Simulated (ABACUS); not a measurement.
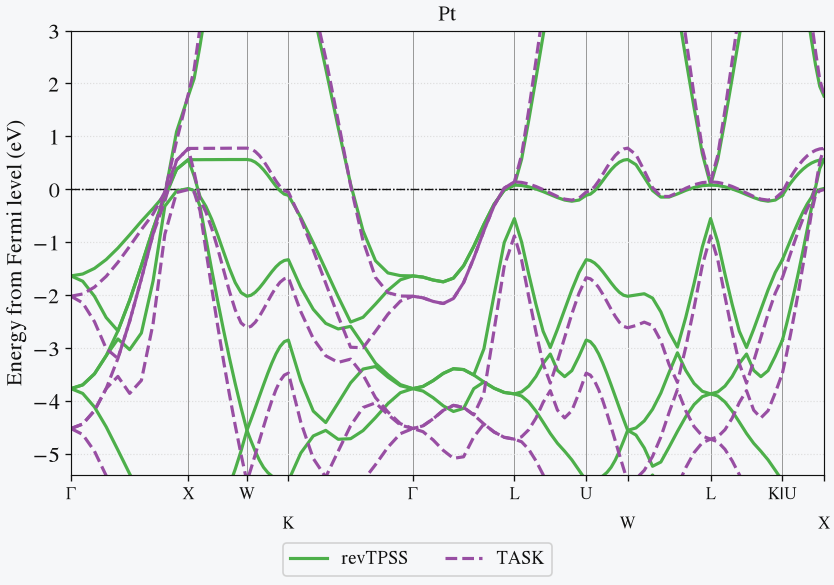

Band structures of fcc Pt, space group Fm-3m, 1 atom in the primitive cell (cubic a = 3.922 Å), by two methods on the same cell. Each is counted from its own Fermi level.

How do the methods compare?

Answer. Both give a metal. Levels within 1 eV of the Fermi level differ by 0.12 eV on average and by 0.53 eV at most (between Γ and X). Filled levels 1 to 5 eV under it lie 0.67 eV deeper on average in TASK than in revTPSS.

Settings. revTPSS: SG15 ONCV 1.2 PBE, no spin polarisation, no spin-orbit coupling, 1320 eV cutoff, Fermi-Dirac smearing of 0.05 eV (ABACUS 3.10.1). TASK: SG15 ONCV 1.2 PBE, no spin polarisation, no spin-orbit coupling, 1320 eV cutoff, Fermi-Dirac smearing of 0.05 eV (ABACUS 3.10.1).

The density is read from an earlier self-consistent run, whose mesh may be coarse. The potentials were made for another functional. Spin-orbit coupling is left out, which matters for Pt.

Wall time of the runs: TASK band structure, 16 s on 4 MPI ranks of Intel Xeon 6975P-C (Granite Rapids); revTPSS band structure, 21 s on 4 MPI ranks of Intel Xeon Platinum 8488C (Sapphire Rapids). The times give a sense of scale, and aren't a controlled comparison. The hosts were shared with other jobs.
